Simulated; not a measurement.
# Lattice vibrations of LuBi along high-symmetry lines

LuBi, cubic, space group Fm3̄m (No. 225), a = 6.134 Å. The phonons were computed with PBEsol by linear response on a 4 × 4 × 4 mesh of wavevectors (a plane-wave cutoff of 420 eV and 12 × 12 × 12 k-points), at the computed lattice constants. The density of states beside it is slightly smoothed.

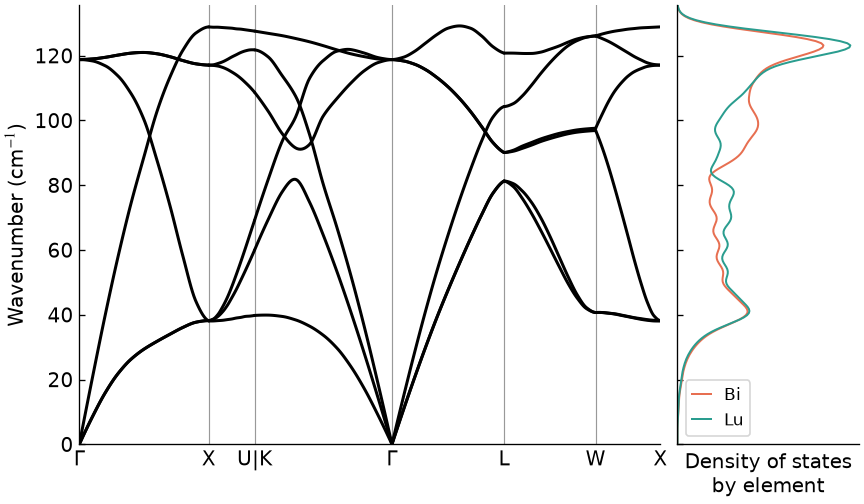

The top of the dispersion is 129 cm⁻¹, reached at X. The density of states peaks near 123 cm⁻¹; half of all modes lie below 95.0 cm⁻¹. With these modes the heat capacity at 300 K is 98 % of the Dulong–Petit value. The zero-point energy comes to 16.3 meV per atom.

The structure is taken as given: this run doesn't tell whether it is the form that the compound takes at room conditions.

Measured cost: 15 min on 4 threads of Intel Xeon Platinum 8375C at 2.90GHz (Ice Lake), shared host (DFPT phonons and electron-phonon coupling, PBEsol, LuBi, 2 atoms, k-mesh 12×12×12, cutoff 420 eV, q-mesh 4×4×4, dense mesh 16×16×16).
